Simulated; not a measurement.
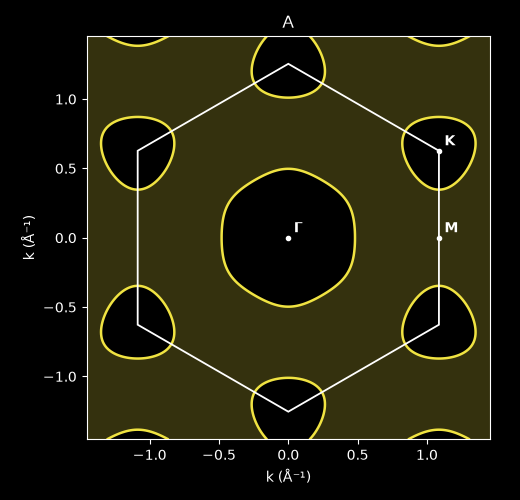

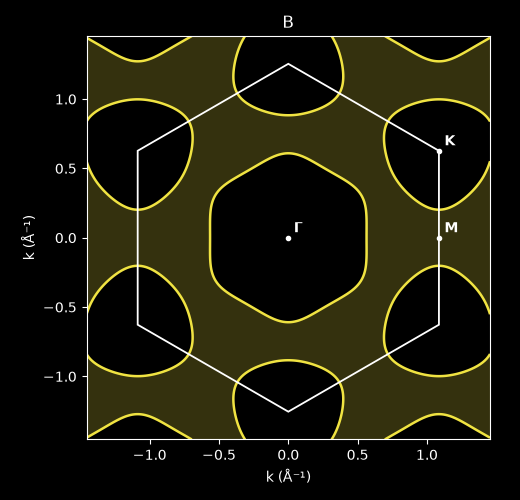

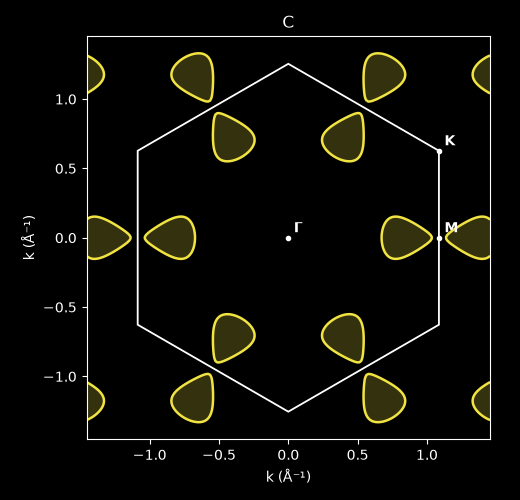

Constant-energy contours of one free-standing TaS$_{2}$ layer cut from the bulk crystal (space group of the slab cell P-6m2) at the Fermi level, 0.25 eV below it and 0.25 eV above it, in shuffled order (rigid bands, one colour a band; states under the level are shaded).

Level of theory: DFT PBE, scalar-relativistic, plane waves, PAW; levels and slopes on a dense k mesh at the converged density. No spin polarisation. Mesh 72×72×1, interpolated with the band slopes. The geometry was not relaxed. The cell comes from a database of computed structures, not from a measurement.

**Which panel is which?**

C lies 0.25 eV below, B is the Fermi surface and A lies 0.25 eV above: electron regions grow and hole regions shrink with energy.

**What does the calculation give for the electrons per cell that each shift takes, and for the density of states?**

Lowering the level removes 0.77 electrons per primitive cell and raising it adds 0.42. The density of states goes from 2.6 through 2.3 to 1.3 states/eV.

Spin-orbit coupling is left out; with Ta it can split, shift or remove sheets. Necks and pockets thinner than about two mesh steps aren't resolved, so separate pockets may in truth be joined.

Time and hardware: the run behind this (3 atoms in its input) took 2.3 min of wall time on one thread of Arm Neoverse V1, with a peak memory of 0.91 GiB. The command was `dft run input.yaml --threads 1 --pin off --max-ram 3072MiB --backend cpu --events-out ev --progress --plain --runs-dir out`. The host was shared with other jobs. The program was a development build.
